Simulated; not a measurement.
**InSe (R3m): a sound gap and some common mistakes**

Aim: a reference run on InSe (R3m), then inputs with one mistake each.

Main program and level: unnamed code; DFT, r2SCAN, plane waves, PAW.

The database entry behind the starting cell differs from later determinations by our own check (c about 1.5 % long), so it need not match the best structure at ambient conditions.

In doubt: too few empty bands were carried (step 5), so the values of those runs are not to be relied on.

### 1. Starting point

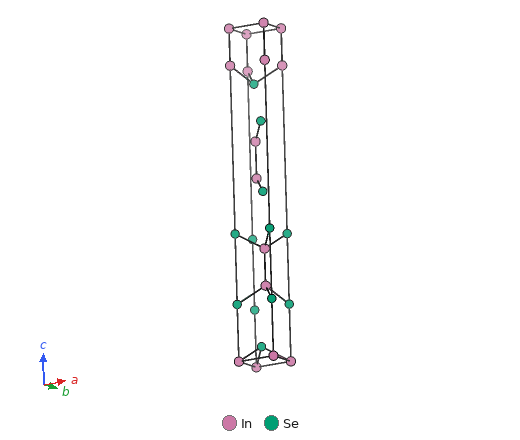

Start, viewed from a free direction; indium pink, selenium teal. This picture shows the conventional cell, with its axes. Bonds to atoms that aren't drawn are left out. Some periodic images of atoms are drawn too.

The cell and positions come from the Crystallography Open Database and are kept as given unless a step says otherwise. The default PAW set here is soft_2. Its files were made with PBE.

### 2. The sound run: r2SCAN bands

The cheap functional maps the bands first; the places of the edges decide which points the dearer methods must see.

input.yaml reads:

```yaml
crystal:
  lattice:
    - [2.0, 1.1547005384, 8.44]
    - [-2.0, 1.1547005384, 8.44]
    - [0.0, -2.3094010768, 8.44]
  atoms:
    - { symbol: In, position: [0.0, 0.0, 0.0] }
    - { symbol: In, position: [0.1114, 0.1114, 0.1114] }
    - { symbol: Se, position: [0.6165, 0.6165, 0.6165] }
    - { symbol: Se, position: [0.8281, 0.8281, 0.8281] }
kpoints:
  mp_grid: { grid: [6, 6, 6] }
  band_path:
    path:
      - [[0.0, 0.0, 0.0], [-0.5, -0.5, -0.5], [-0.5, -0.17914517, -0.82085483]]
      - [[-0.17914517, 0.17914517, -0.5], [0.0, 0.0, -0.5], [0.0, 0.0, 0.0], [0.0, 0.33957259, -0.33957259]]
      - [[-0.33957259, 0.0, -0.66042741], [-0.5, 0.0, -0.5], [0.0, 0.0, 0.0]]
    npoints: 10
hamiltonian:
  xc: r2scan
scf:
  occupations: { method: fermi_dirac, width: 0.02 }
  n_extra_bands: 5
output:
  eigenvalues: true
  write_density: true
  write_potential: true
  elf: true
  volumetric_format: npy
```

On the command line:

```
dft run input.yaml --threads 3 --pin off --max-ram 92160MiB --backend cuda --events-out ev --progress --plain --runs-dir out --devices 1 --max-vram 13GiB
```

Numbers of over 12 decimals in the logs are rounded to 6 here.

The program printed:

```text
basis.fft_grid_basis auto: the FFT boxes are laid along the combinations [[1, -1, 0], [0, 1, 0], [0, -1, 1]] of the cell's own vectors, 4.000, 8.750 and 4.000 Å long. The dense box has 30×64×30 points. Along the cell's own vectors, as sized, it would have 64×64×64, 4.55 times as many. Of the 6 symmetry operations that the crystal satisfies within crystal.symmetry.tolerance (time reversal apart; of a slab, those that  [...]
scf.n_extra_bands = 5 over 29 filled bands (N_el = 58.0): the run solves 34 bands
GPUs: using 1 of 1 available (devices: 1).
Engine: dft, x86_64-unknown-linux-gnu
Pseudopotentials: kind: paw
Pseudopotential: In, paw, valence charge 13, recommended cutoff 500 eV (meta_gga), In.paw
Pseudopotential: Se, paw, valence charge 16, recommended cutoff 500 eV (meta_gga), Se.paw
Functional definition: r2SCAN
  parameter k0 = 0.174
  parameter k1 = 0.065
  parameter a1 = 4.9479
  exchange = r2scan_x(k0 = k0, k1 = k1, a1 = a1)
  correlation = r2scan_c
device memory: the entry about to start is reckoned to put 2.7 GiB on a device that reports 29.4 GiB free (of which the cap on the GPU budget leaves the run 13.0 GiB)
GPU FFT provider: cuFFT
GPU libraries: cuBLAS 13.8.2, cuFFT 12.4.0, cuSOLVER 12.3.4
Crystal: 4 atoms, lattice volume = 116.948 Å³
Basis set: ecut = 500 eV, 2965 PW (Γ), FFT grids on a1−a2, a2, −a2+a3, exchange–correlation on 120×256×120 points (64 copies of the dense FFT grid, shifted against one another)
Bands: 34, of which v1, the nominal top of the filled ones, is band 29 counted from 1 (28 counted from 0)
Symmetry: 6 space group operations
Space group: R3m (ITA 160), of the structure as read, at distance tolerance 4.9e-5 Å
k-points: 32 of 216 (time reversal used)
Non-local potential: In, projectors of the file, l = 0: 2, l = 1: 2, l = 2: 2, l = 3: 2
Non-local potential: Se, projectors of the file, l = 0: 2, l = 1: 2, l = 2: 3, l = 3: 1
PAW form: soft (Blöchl's): semilocal exchange-correlation on the pseudo side does not see the compensation charge
PAW frozen core: In, regenerated for the run's functional (the file was generated under x = pbe(κ = 0.804, μ = 0.219515), c = pbe(β = 0.066725))
PAW frozen core: Se, regenerated for the run's functional (the file was generated under x = pbe(κ = 0.804, μ = 0.219515), c = pbe(β = 0.066725))
PAW one-centre angular grid: In, 590 points (default); XC on 289 of its mesh's 2783 points in the sphere
PAW one-centre angular grid: Se, 590 points (default); XC on 160 Gauss nodes
Initial density: superposition of atomic densities (neutral atoms: chi_scale 0, normalization atom), corrected by the library's trained network
Initial wavefunctions: pseudopotential atomic-orbital guess
GPU buffer pool allocated for 57600 grid points (all kernels)
GPU transforms: local potential and band sums: pruned to the plane-wave sphere, on 30×64×30
Functional: x = r2scan, c = r2scan; τ floored in thin density (d = 2e-4 eV/Å³)
SCF iter   1: F=—  HF=-22182.573568 eV  |F-HF|=—  |Δ(HF+E_count)|=         —  Δρ=5.84e-3  dr2=3.03e-2  dr2_τ=1.59e-2  ethr=1.77e-3  ⟨swp⟩=7.1  Hψ=4961  notcnv=0
preconditioner: auto → Resta (q_TF=auto, 2.427 Å⁻¹)  ε∞=3.2  [insulator: Δε(μ)=0.846 eV  Ē_g=14.315 eV  σ=0.020 eV  W_gap=1.00  n_scr=30 (ndim 8)  ℏωp=21.2 eV  f_vac=0.086  D(μ)=0.00/eV (n_scr^D=0)  ε∞_Penn≈3.2]
SCF iter   2: F=—  HF=-22182.587753 eV  |F-HF|=—  |Δ(HF+E_count)|=   1.42e-2  Δρ=2.57e-3  dr2=5.53e-3  dr2_τ=2.02e-4  ethr=5.22e-5  ⟨swp⟩=3.1  Hψ=2275  notcnv=0
SCF iter   3: F=—  HF=-22182.587977 eV  |F-HF|=—  |Δ(HF+E_count)|=   2.25e-4  Δρ=6.32e-4  dr2=4.33e-4  dr2_τ=1.45e-5  ethr=9.53e-6  ⟨swp⟩=2.0  Hψ=1856  notcnv=0
SCF iter   4: F=—  HF=-22182.588137 eV  |F-HF|=—  |Δ(HF+E_count)|=   1.60e-4  Δρ=1.85e-4  dr2=4.38e-5  dr2_τ=1.53e-6  ethr=7.46e-7  ⟨swp⟩=2.0  Hψ=1978  notcnv=0
SCF iter   5: F=—  HF=-22182.588157 eV  |F-HF|=—  |Δ(HF+E_count)|=   2.01e-5  Δρ=5.26e-5  dr2=5.43e-6  dr2_τ=1.14e-7  ethr=7.54e-8  ⟨swp⟩=2.0  Hψ=1956  notcnv=0
SCF iter   6: F=—  HF=-22182.588158 eV  |F-HF|=—  |Δ(HF+E_count)|=   1.69e-6  Δρ=1.71e-5  dr2=7.04e-7  dr2_τ=1.49e-8  ethr=9.36e-9  ⟨swp⟩=2.0  Hψ=1312  notcnv=0
SCF iter   7: F=-22182.588159 eV  HF=-22182.588159 eV  |F-HF|=2.01e-8  |Δ(HF+E_count)|=   2.80e-7  Δρ=4.93e-6  dr2=3.80e-8  dr2_τ=3.11e-9  ethr=1.72e-10  ⟨swp⟩=4.1  Hψ=3272  notcnv=0
SCF 1 converged in 7 iterations: F = -22182.588159 eV  dr2 = 3.80e-8
[...]
device memory: the entry about to start is reckoned to put 2.3 GiB on a device that reports 33.5 GiB free (of which the cap on the GPU budget leaves the run 13.0 GiB)
NSCF: frozen V_eff on 73 k-points
SCF converged after 7 iterations
Free energy (F): -22182.588159 eV
Harris-Foulkes:  -22182.588159 eV  (|F-HF|=2.01e-8)
Internal energy: -22182.588159 eV  (E = F + TS)
E sigma→0 (E₀):  -22182.588159 eV
Fermi energy:    7.483713 eV
--- Per-component energies (eV) ---
  E_band       = -954.988851
  E_kinetic    = 723.359166
  E_local      = -7923.649321  (includes V_loc(G=0)·N_el)
  E_nonlocal   = -454.860343
  E_hartree    = 3656.146385
  E_xc         = -598.072547
  E_vxc        = -424.260801  (∫ρ·V_xc dr)
  E_paw        = -12219.708830  (= ΣΔE_a)
  E_vpaw       = -213.019458  (= ΣTr[D̂ρ^β])
  E_aug_tail   = -0.000403  (compensation charges beyond the density's cutoff)
  E_vtau       = 25.152276  (kinetic-family band-sum trace: ∫τ·v_τ [+ j·A + Jᵃ·Aᵃ] dr)
  E_ewald      = -5364.203816
  E_core_change = -1.598449  (= ΣΔE_core)
  E_smearing   = -0.000000  (= −TS)
  E_closure    = -0.000000  (closes the sum)
  Σ components = -22182.588159   (vs F -22182.588159, Δ=0.00e0)
--- Band table (eV; the first three rows and the last of 32) ---
  k-point 0: bands = [... 25 lower, 5.6815, 5.6815, 5.7746, 5.7746, 9.1061, 9.6370, 11.7993, 11.7993, ... 1 higher]
  k-point 1: bands = [... 25 lower, 5.1352, 5.3546, 5.4886, 5.9777, 9.5446, 10.1889, 11.2051, 12.0308, ... 1 higher]
  k-point 2: bands = [... 25 lower, 4.8392, 4.8743, 4.9640, 5.8225, 8.8927, 9.4367, 11.2040, 11.6920, ... 1 higher]
  k-point 31: bands = [... 25 lower, 5.6113, 5.8510, 5.8510, 7.0503, 7.9172, 9.6821, 11.7170, 11.7170, ... 1 higher]
```

The job ended after 7.2 s (1 × NVIDIA H100 80GB HBM3 (shared by 6 runs) with 3 threads of AMD EPYC 7R13 (Zen 3), shared host; peak memory 1.1 GiB).

This step gave:

| Item | Value |
| --- | --- |
| filled bands | 29 |
| gap | 0.8669 eV |
| valence top at | T |
| conduction bottom at | T |
| least direct gap | 0.8669 eV |

The gap is direct, at (-0.500, -0.500, -0.500).

### 3. Faulty input 1

input.yaml, the sections that differ from step 2:

```yaml
kpoints:
  mp_grid: { grid: [3, 3, 3] }
# crystal, hamiltonian, scf, output: as in step 2
```

The program printed:

```text
[...]
GPUs: using 1 of 1 available (devices: 1).
[...]
GPU FFT provider: cuFFT
GPU libraries: cuBLAS 13.8.2, cuFFT 12.4.0, cuSOLVER 12.3.4
Crystal: 4 atoms, lattice volume = 116.948 Å³
Basis set: ecut = 500 eV, 2965 PW (Γ), FFT grids on a1−a2, a2, −a2+a3, exchange–correlation on 120×256×120 points (64 copies of the dense FFT grid, shifted against one another)
Bands: 34, of which v1, the nominal top of the filled ones, is band 29 counted from 1 (28 counted from 0)
[... 1 set-up line left out ...]
[...]
k-points: 6 of 27 (time reversal used)
[...]
GPU buffer pool allocated for 57600 grid points (all kernels)
[...]
SCF iter   1: F=—  HF=-22182.301270 eV  |F-HF|=—  |Δ(HF+E_count)|=         —  Δρ=6.66e-3  dr2=5.57e-2  dr2_τ=1.76e-2  ethr=1.77e-3  ⟨swp⟩=6.5  Hψ=881  notcnv=0
[...]
SCF iter   7: F=-22182.313948 eV  HF=-22182.313948 eV  |F-HF|=2.66e-8  |Δ(HF+E_count)|=   1.26e-7  Δρ=5.56e-6  dr2=4.95e-8  dr2_τ=1.67e-9  ethr=1.72e-10  ⟨swp⟩=8.0  Hψ=707  notcnv=0
SCF 1 converged in 7 iterations: F = -22182.313948 eV  dr2 = 4.95e-8
[...]
SCF converged after 7 iterations
Free energy (F): -22182.313948 eV
[...]
Internal energy: -22182.313948 eV  (E = F + TS)
E sigma→0 (E₀):  -22182.313948 eV
Fermi energy:    7.484883 eV
[...]
--- Band table (eV; the first three rows and the last of 6) ---
  k-point 0: bands = [... 25 lower, 5.7302, 5.7302, 5.8218, 5.8218, 9.1367, 9.6642, 11.8068, 11.8068, ... 1 higher]
  k-point 1: bands = [... 25 lower, 4.8835, 4.9054, 5.0059, 5.8468, 8.9012, 9.4598, 11.2176, 11.7112, ... 1 higher]
  k-point 2: bands = [... 25 lower, 4.6658, 4.7546, 5.1529, 6.1003, 8.9531, 9.2674, 11.2135, 11.5939, ... 1 higher]
  k-point 5: bands = [... 25 lower, 3.9752, 4.7794, 5.1233, 5.9085, 9.3243, 9.5626, 11.1173, 11.6726, ... 1 higher]
```

Wall time 6.2 s (1 × NVIDIA H100 80GB HBM3 (shared by 6 runs) with 3 threads); peak memory 1.1 GiB.

It printed:

| Quantity | Value |
| --- | --- |
| Fermi energy | 7.485 eV |
| gap | 1.766 eV |
| least direct gap | 1.766 eV |

What is the fault?

The run ended normally, though the input holds a fault or crude settings.

The fault: gap read off a coarse mesh, no band path. The gap is then the least over a few points, which may miss the edges; the density is rough too. The gap by band count reads 1.77 eV against 0.87 eV.

### 4. Faulty input 2

input.yaml, the sections that differ from step 3:

```yaml
kpoints:
  mp_grid: { grid: [6, 6, 6] }
  band_path:
    path:
      - [0.0, 0.0, 0.0]
      - [-0.5, -0.5, -0.5]
      - [-0.5, -0.17914517, -0.82085483]
      - [-0.17914517, 0.17914517, -0.5]
      - [0.0, 0.0, -0.5]
      - [0.0, 0.33957259, -0.33957259]
      - [-0.33957259, 0.0, -0.66042741]
      - [-0.5, 0.0, -0.5]
    npoints: 1
scf:
  occupations: { method: fixed }
  n_extra_bands: 5
  max_iter: 2
output:
  eigenvalues: true
# crystal, hamiltonian: as in step 3
```

The program printed:

```text
basis.fft_grid_basis auto: the FFT boxes are laid along the combinations [[1, 0, -1], [0, 1, -1], [0, 0, 1]] of the cell's own vectors, 4.000, 4.000 and 8.750 Å long. The dense box has 30×30×64 points. Along the cell's own vectors, as sized, it would have 64×64×64, 4.55 times as many. Of the 6 symmetry operations that the crystal satisfies within crystal.symmetry.tolerance (time reversal apart; of a slab, those that  [...]
scf.n_extra_bands = 5 over 29 filled bands (N_el = 58.0): the run solves 34 bands
GPUs: using 1 of 1 available (devices: 1).
[... 10 set-up lines left out ...]
device memory: the entry about to start is reckoned to put 2.7 GiB on a device that reports 45.0 GiB free (of which the cap on the GPU budget leaves the run 13.0 GiB)
GPU FFT provider: cuFFT
GPU libraries: cuBLAS 13.8.2, cuFFT 12.4.0, cuSOLVER 12.3.4
Crystal: 4 atoms, lattice volume = 116.948 Å³
Basis set: ecut = 500 eV, 2965 PW (Γ), FFT grids on a1−a3, a2−a3, a3, exchange–correlation on 120×120×256 points (64 copies of the dense FFT grid, shifted against one another)
Bands: 34, of which v1, the nominal top of the filled ones, is band 29 counted from 1 (28 counted from 0)
[... 2 set-up lines left out ...]
k-points: 32 of 216 (time reversal used)
[... 9 set-up lines left out ...]
GPU buffer pool allocated for 57600 grid points (all kernels)
GPU transforms: local potential and band sums: pruned to the plane-wave sphere, on 30×30×64
[... 1 set-up line left out ...]
SCF iter   1: F=—  HF=-22182.573572 eV  |F-HF|=—  |Δ(HF+E_count)|=         —  Δρ=5.84e-3  dr2=3.04e-2  dr2_τ=1.59e-2  ethr=1.77e-3  ⟨swp⟩=7.4  Hψ=10048  notcnv=0
preconditioner: auto → Resta (q_TF=auto, 2.427 Å⁻¹)  ε∞=3.2  [insulator: Δε(μ)=0.846 eV  Ē_g=14.315 eV  n_scr=30 (ndim 8)  ℏωp=21.2 eV  f_vac=0.086  ε∞_Penn≈3.2]
SCF iter   2: F=—  HF=-22182.587917 eV  |F-HF|=—  |Δ(HF+E_count)|=   1.43e-2  Δρ=2.57e-3  dr2=5.49e-3  dr2_τ=2.02e-4  ethr=5.23e-5  ⟨swp⟩=5.4  Hψ=6667  notcnv=0
Error: did not converge after 2 iterations: dr2 = 5.49e-3 (threshold 1.00e-7), under the density mixer `msr1`, which `scf.mixing.algorithm: auto` chose by the deck's other keys (type `scf.mixing.algorithm: msr1` to keep it); at k-index 31, counted from 0 in this SCF's own list of k-points, the highest band that the last eigensolve's fill by count filled, 7.038513 eV, and the lowest that it left empty, 7.904562 eV, la [...]
```

Run time: 9.9 s. Hardware: 1 × NVIDIA H100 80GB HBM3 (shared by 6 runs) with 3 threads; peak memory 0.92 GiB.

**Question.** What is wrong here?

No converged result was reached; the numbers in the log don't describe the system.

The program's message: “Error: did not converge after 2 iterations: dr2 = 5.49e-3 (threshold 1.00e-7), under the density mixer `msr1`, which `scf.mixing.algorithm: auto` chose by the deck's other keys (type `scf.mixing.algor …”

The fault: too few SCF iterations. The loop ends before the density is self-consistent.

### 5. Faulty input 3

input.yaml, as its differences from that of step 4:

```diff
@@ -26,5 +26,4 @@
 scf:
-  occupations: { method: fixed }
-  n_extra_bands: 5
-  max_iter: 2
+  occupations: { method: fermi_dirac, width: 1.5 }
+  n_extra_bands: 16
 output:
```

The program printed:

```text
[...]
GPUs: using 1 of 1 available (devices: 1).
[...]
GPU FFT provider: cuFFT
GPU libraries: cuBLAS 13.8.2, cuFFT 12.4.0, cuSOLVER 12.3.4
Crystal: 4 atoms, lattice volume = 116.948 Å³
Basis set: ecut = 500 eV, 2965 PW (Γ), FFT grids on a1−a3, a2−a3, a3, exchange–correlation on 120×120×256 points (64 copies of the dense FFT grid, shifted against one another)
Bands: 45, of which v1, the nominal top of the filled ones, is band 29 counted from 1 (28 counted from 0)
[... 1 set-up line left out ...]
[...]
k-points: 32 of 216 (time reversal used)
[...]
GPU buffer pool allocated for 57600 grid points (all kernels)
[...]
SCF iter   1: F=—  HF=-22187.254794 eV  |F-HF|=—  |Δ(HF+E_count)|=         —  Δρ=1.08e-2  dr2=4.08e-1  dr2_τ=1.15e-2  ethr=1.77e-3  ⟨swp⟩=9.3  Hψ=7069  notcnv=0
[...]
SCF iter   7: F=-22187.205186 eV  HF=-22187.205186 eV  |F-HF|=6.09e-9  |Δ(HF+E_count)|=   3.30e-7  Δρ=5.78e-6  dr2=3.23e-8  dr2_τ=2.40e-9  ethr=1.72e-10  ⟨swp⟩=5.3  Hψ=5171  notcnv=0
WARN: the highest band holds 1.479e-3 of 2 at k-index 31, k = (-0.5000, -0.5000, -0.5000), over the threshold 1e-3 (by scf.eigensolver.empty_state_threshold) — raise scf.n_extra_bands (try 72 bands in all)
SCF 1 converged in 7 iterations: F = -22187.205186 eV  dr2 = 3.23e-8
[...]
NSCF: frozen V_eff on 8 k-points
SCF converged after 7 iterations
Free energy (F): -22187.205186 eV
[...]
Internal energy: -22175.029945 eV  (E = F + TS)
E sigma→0 (E₀):  -22181.117566 eV
Entropy (-TS):   -12.175240 eV (-3043.810 meV/atom)
Fermi energy:    7.501304 eV
[...]
--- Band table (eV; the first three rows and the last of 32) ---
  k-point 0: bands = [... 25 lower, 5.3780, 5.3780, 5.4844, 5.4844, 8.8948, 9.5279, 11.8237, 11.8237, ... 12 higher]
  k-point 1: bands = [... 25 lower, 4.8780, 5.0678, 5.2171, 5.8004, 9.3435, 10.1690, 11.1159, 11.9717, ... 12 higher]
  k-point 2: bands = [... 25 lower, 4.5724, 4.6330, 4.7215, 5.6863, 8.8909, 9.3008, 11.1449, 11.6159, ... 12 higher]
  k-point 31: bands = [... 25 lower, 5.3167, 5.5511, 5.5511, 6.8163, 7.7429, 9.5569, 11.7355, 11.7355, ... 12 higher]
```

Run time: 11 s. Hardware: 1 × NVIDIA H100 80GB HBM3 (shared by 6 runs) with 3 threads; peak memory 1.1 GiB; 4.2 s of CPU time.

It printed:

```
Fermi energy     : 7.501 eV
gap              : 0.9267 eV
least direct gap : 0.9267 eV
```

**Question.** What is the fault?

The run ended normally, though the input holds a fault or crude settings.

The fault: smearing of electronvolts. Such a width moves electrons across the gap and changes the density. The gap by band count reads 0.93 eV against 0.87 eV.

### 6. Faulty input 4

input.yaml reads:

```yaml
crystal:
  lattice:
    - [3.7794522, 2.1820677451, 15.949288284]
    - [-3.7794522, 2.1820677451, 15.949288284]
    - [0.0, -4.3641354902, 15.949288284]
  atoms:
    - { symbol: In, position: [0.0, 0.0, 0.0] }
    - { symbol: In, position: [0.1114, 0.1114, 0.1114] }
    - { symbol: Se, position: [0.6165, 0.6165, 0.6165] }
    - { symbol: Se, position: [0.8281, 0.8281, 0.8281] }
kpoints:
  mp_grid: { grid: [2, 2, 2] }
hamiltonian:
  xc: r2scan
scf:
  occupations: { method: fermi_dirac, width: 0.1 }
  n_extra_bands: 5
  max_iter: 50
output:
  eigenvalues: true
```

The program printed:

```text
[...]
GPUs: using 1 of 1 available (devices: 1).
[...]
concurrent solve slots: 2 of 3 are kept, ahead of what memory takes: no pass of the eigensolver takes more rounds on 2
[...]
GPU FFT provider: cuFFT
GPU libraries: cuBLAS 13.8.2, cuFFT 12.4.0, cuSOLVER 12.3.4
Crystal: 4 atoms, lattice volume = 789.205 Å³
Basis set: ecut = 500 eV, 20021 PW (Γ), FFT grids on a1−a3, a2−a3, a3, exchange–correlation on 240×240×500 points (64 copies of the dense FFT grid, shifted against one another)
Bands: 34, of which v1, the nominal top of the filled ones, is band 29 counted from 1 (28 counted from 0)
[... 1 set-up line left out ...]
[...]
k-points: 4 of 8
[...]
GPU buffer pool allocated for 450000 grid points (all kernels)
[...]
SCF iter   1: F=—  HF=-22173.012055 eV  |F-HF|=—  |Δ(HF+E_count)|=         —  Δρ=1.02e-2  dr2=5.54e0  dr2_τ=3.32e-2  ethr=1.77e-3  ⟨swp⟩=6.2  Hψ=534  notcnv=0
[...]
SCF iter  16: F=-22171.314393 eV  HF=-22171.314393 eV  |F-HF|=4.27e-8  |Δ(HF+E_count)|=   2.77e-8  Δρ=1.00e-6  dr2=5.94e-8  dr2_τ=4.18e-10  ethr=4.17e-11  ⟨swp⟩=1.0  Hψ=382  notcnv=0
SCF 1 converged in 16 iterations: F = -22171.314393 eV  dr2 = 5.94e-8
[...]
SCF converged after 16 iterations
Free energy (F): -22171.314393 eV
[...]
Internal energy: -22170.759781 eV  (E = F + TS)
E sigma→0 (E₀):  -22171.037087 eV
Entropy (-TS):   -0.554612 eV (-138.653 meV/atom)
Fermi energy:    -2.741900 eV
[...]
--- Band table (eV) ---
  k-point 0: bands = [... 25 lower, -2.8685, -2.8677, -2.8677, -2.8677, -2.8414, -2.4182, -1.8791, -1.8791, ... 1 higher]
  k-point 1: bands = [... 25 lower, -2.9414, -2.9091, -2.9072, -2.9061, -2.8723, -2.2889, -2.0323, -1.8811, ... 1 higher]
  k-point 2: bands = [... 25 lower, -2.9455, -2.9136, -2.9040, -2.9015, -2.8760, -2.2880, -2.0307, -1.8815, ... 1 higher]
  k-point 3: bands = [... 25 lower, -2.8713, -2.8648, -2.8648, -2.8581, -2.8523, -2.4154, -1.8793, -1.8793, ... 1 higher]
```

Wall time 9.5 s (1 × NVIDIA H100 80GB HBM3 (shared by 6 runs) with 3 threads); peak memory 1.1 GiB; 4.5 s of CPU time.

It printed:

```
Fermi energy     : -2.742 eV
gap              : -0.01786 eV
least direct gap : 0.005810 eV
```

What is the fault?

The run ended normally, though the input holds a fault or crude settings.

The fault: lattice typed in bohr. The numbers were read as ångström, so the cell is 1.89 times too long in every direction and the atoms are nearly free. The gap by band count reads -0.02 eV (the bands overlap) against 0.87 eV.

### 7. What came out

- sound run: gap 0.87 eV
- gap read off a coarse mesh, no band path: converged, gap 1.77 eV
- too few SCF iterations: not converged
- smearing of electronvolts: converged, gap 0.93 eV
- lattice typed in bohr: converged, gap -0.02 eV

In words: 3 of the 4 faulty inputs ran to the end and printed a gap: a normal exit is no proof of a sound input, and warnings, forces and pressure in the log are worth a look.

[Paths, hosts, dates, memory and timing lines, banners, echoed tables and standing remarks are left out of the program output.]

[Logs are printed without paths, hosts, clocks, repeated set-up lines and the standing remarks that a program may print on its own settings, such as how far it seeks lower states.]

[Runs of the session that timed out or met a known fault of the program may be left out.]

[Cells called generated may have been cut or substituted from an entry of the Crystallography Open Database or the Materials Project.]

[Hosts, paths, dates, database ids (printed as entryN), source tags and the programs' standing remarks are cut or masked in the printed files.]
